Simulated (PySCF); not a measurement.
# wB97M-V/aug-cc-pVTZ run of NO+ (nitrosonium)

Aim: the vertical singlet–triplet gap of NO+ (nitrosonium) at wB97M-V/aug-cc-pVTZ, from 2 runs. The job is set up through a Python script.

The results are computed with PySCF 2.14.0.

2 further runs of the same task are left out: 2 set aside as unsound or not needed. Runs told in other sessions of the task aren't counted.

### 1 The system as given

NO+ has 2 atoms, charge +1, and is taken as a singlet. As SMILES, `N#[O+]`. The bond length is the measured one.

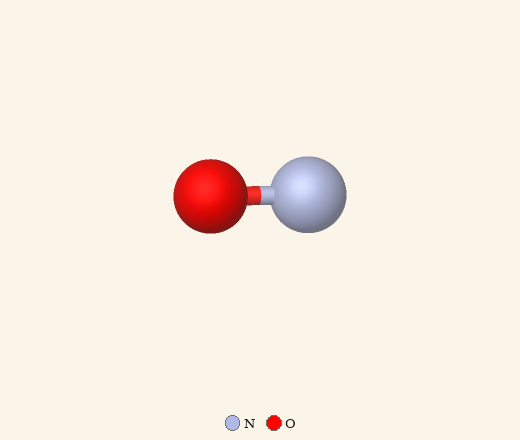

The structure, seen from a chosen angle (nitrogen light blue, oxygen red).

### 2 The energy at wB97M-V/aug-cc-pVTZ

File calc.py:

```python
from pyscf import gto, dft

molecule = gto.Mole()
molecule.atom = '''
N    0.000000   0.000000   0.000000
O    0.000000   0.000000   1.063220
'''
molecule.charge = 1
molecule.basis = 'aug-cc-pvtz'
molecule.verbose = 4
molecule.max_memory = 1860
molecule.build()

mf = dft.RKS(molecule)
mf.xc = 'wb97m-v'
mf.grids.level = 5
mf.conv_tol = 1e-10
mf.nlcgrids.level = 1
mf.kernel()
if not mf.converged:
    mf = mf.newton().run(mf.mo_coeff, mf.mo_occ)

etot = mf.e_tot
print('E = %.10f Eh' % etot)
```

On the command line:

```bash
$ OMP_NUM_THREADS=1 python calc.py
```

Log:

```text
PySCF version 2.14.0

[INPUT] num. atoms = 2
[INPUT] num. electrons = 14
[INPUT] charge = 1
[INPUT] spin (= nelec alpha-beta = 2S) = 0
[INPUT] symmetry False subgroup None
[INPUT] Mole.unit = angstrom
[INPUT] Symbol           X                Y                Z      unit          X                Y                Z       unit  Magmom
[INPUT]  1 N      0.000000000000   0.000000000000   0.000000000000 AA    0.000000000000   0.000000000000   0.000000000000 Bohr   0.0
[INPUT]  2 O      0.000000000000   0.000000000000   1.063220000000 AA    0.000000000000   0.000000000000   2.009194610160 Bohr   0.0

nuclear repulsion = 27.8718645355806
number of shells = 26
number of NR pGTOs = 116
number of NR cGTOs = 92
basis = aug-cc-pvtz
ecp = {}

******** <class 'pyscf.dft.rks.RKS'> ********
method = RKS
initial guess = minao
damping factor = 0
level_shift factor = 0
DIIS = <class 'pyscf.scf.diis.CDIIS'>
diis_start_cycle = 1
diis_space = 8
diis_damp = 0
SCF conv_tol = 1e-10
SCF conv_tol_grad = None
SCF max_cycles = 50
direct_scf = True
direct_scf_tol = 1e-13
XC library pyscf.dft.libxc version 7.0.0
    S. Lehtola, C. Steigemann, M. J.T. Oliveira, and M. A.L. Marques.,  SoftwareX 7, 1–5 (2018)
XC functionals = wb97m-v
radial grids:
    Treutler-Ahlrichs [JCP 102, 346 (1995); DOI:10.1063/1.469408] (M4) radial grids

becke partition: Becke, JCP 88, 2547 (1988); DOI:10.1063/1.454033
pruning grids: <function nwchem_prune>
grids dens level: 5
symmetrized grids: False
atomic radii adjust function: <function treutler_atomic_radii_adjust>
** Following is NLC and NLC Grids **
NLC functional = wb97m-v
radial grids:
    Treutler-Ahlrichs [JCP 102, 346 (1995); DOI:10.1063/1.469408] (M4) radial grids

becke partition: Becke, JCP 88, 2547 (1988); DOI:10.1063/1.454033
pruning grids: <function nwchem_prune>
grids dens level: 1
symmetrized grids: False
atomic radii adjust function: <function treutler_atomic_radii_adjust>
small_rho_cutoff = 0
Set gradient conv threshold to 1e-05
Initial guess from minao.
tot grids = 85096
tot grids = 10304
init E= -130.270787212909
  HOMO = -0.482116369117144  LUMO = -0.0680587339131546  gap/eV = 11.26708
cycle= 1 E= -129.46743289835  delta_E= 0.803  |g|= 0.67  |ddm|=  1.2
  HOMO = -1.1247835900499  LUMO = -0.49438303180876  gap/eV = 17.15407
cycle= 2 E= -129.463606013142  delta_E= 0.00383  |g|= 0.831  |ddm|= 0.579
  HOMO = -1.05937866732808  LUMO = -0.425967199300286  gap/eV = 17.23600
cycle= 3 E= -129.562271051853  delta_E= -0.0987  |g|= 0.226  |ddm|= 0.333
  HOMO = -1.03064844249305  LUMO = -0.384439155185161  gap/eV = 17.58425
cycle= 4 E= -129.569316161337  delta_E= -0.00705  |g|= 0.0152  |ddm|= 0.0778
  HOMO = -1.02559853830829  LUMO = -0.377488905851856  gap/eV = 17.63596
cycle= 5 E= -129.569357015277  delta_E= -4.09e-05  |g|= 0.00147  |ddm|= 0.0128
  HOMO = -1.02514343330245  LUMO = -0.377231558362993  gap/eV = 17.63058
cycle= 6 E= -129.569357478329  delta_E= -4.63e-07  |g|= 0.00024  |ddm|= 0.00151
  HOMO = -1.02518848433267  LUMO = -0.377279295119113  gap/eV = 17.63051
cycle= 7 E= -129.569357491191  delta_E= -1.29e-08  |g|= 5.64e-05  |ddm|= 0.000338
  HOMO = -1.02518415880727  LUMO = -0.377275464994443  gap/eV = 17.63049
cycle= 8 E= -129.569357491864  delta_E= -6.73e-10  |g|= 6.61e-06  |ddm|= 5.75e-05
  HOMO = -1.0251840783515  LUMO = -0.377275611626371  gap/eV = 17.63049
cycle= 9 E= -129.569357491873  delta_E= -9.15e-12  |g|= 2.35e-07  |ddm|= 5.94e-06
  HOMO = -1.0251840172827  LUMO = -0.377275584300814  gap/eV = 17.63049
Extra cycle  E= -129.569357491874  delta_E= -1.71e-13  |g|= 1.17e-07  |ddm|= 7.28e-07
converged SCF energy = -129.569357491874
E = -129.5693574919 Eh
```

Run time: 16 s. Hardware: 1 thread of Arm Neoverse V2, shared host; peak memory 0.47 GiB.

### 3 The triplet

File job.py:

```python
from pyscf import gto, dft

mol = gto.Mole()
mol.atom = '''
N    0.000000   0.000000   0.000000
O    0.000000   0.000000   1.063220
'''
mol.charge = 1
mol.verbose = 3
mol.basis = 'aug-cc-pvtz'
mol.max_memory = 1860
mol.spin = 2
mol.build()

mf = dft.UKS(mol)
mf.xc = 'wb97m-v'
mf.grids.level = 5
mf.conv_tol = 1e-10
mf.nlcgrids.level = 1
mf.kernel()
if not mf.converged:
    mf = mf.newton().run(mf.mo_coeff, mf.mo_occ)

etot = mf.e_tot
print('E = %.10f Eh' % etot)
```

On the command line:

```bash
$ OMP_NUM_THREADS=1 python job.py
```

Log:

```text
WARN: HOMO -0.068058733913208 >= LUMO -0.482116369117144

WARN: HOMO -0.819479474073763 >= LUMO -0.838996889110852

converged SCF energy = -129.276511190955  <S^2> = 2.0108796  2S+1 = 3.0072443
E = -129.2765111910 Eh
```

Wall time 34 s (1 thread of Arm Neoverse V2, shared host); peak memory 0.48 GiB.

### 4 What came out

Level: wB97M-V/aug-cc-pVTZ.

| quantity | value |
| --- | --- |
| singlet: total energy | -129.56936 Eh |
| singlet: HOMO energy | -27.90 eV |
| singlet: LUMO energy | -10.27 eV |
| singlet: HOMO–LUMO gap | 17.63 eV |
| triplet: total energy | -129.27651 Eh |
| triplet: HOMO energy (highest over α and β) | -19.73 eV |
| triplet: LUMO energy (lowest over α and β) | -17.85 eV |
| triplet: ⟨S²⟩ | 2.011 |
| vertical energy of the triplet above the singlet | 7.969 eV |

**Reading.** At this shape the triplet lies 7.97 eV (184 kcal/mol) above the singlet.
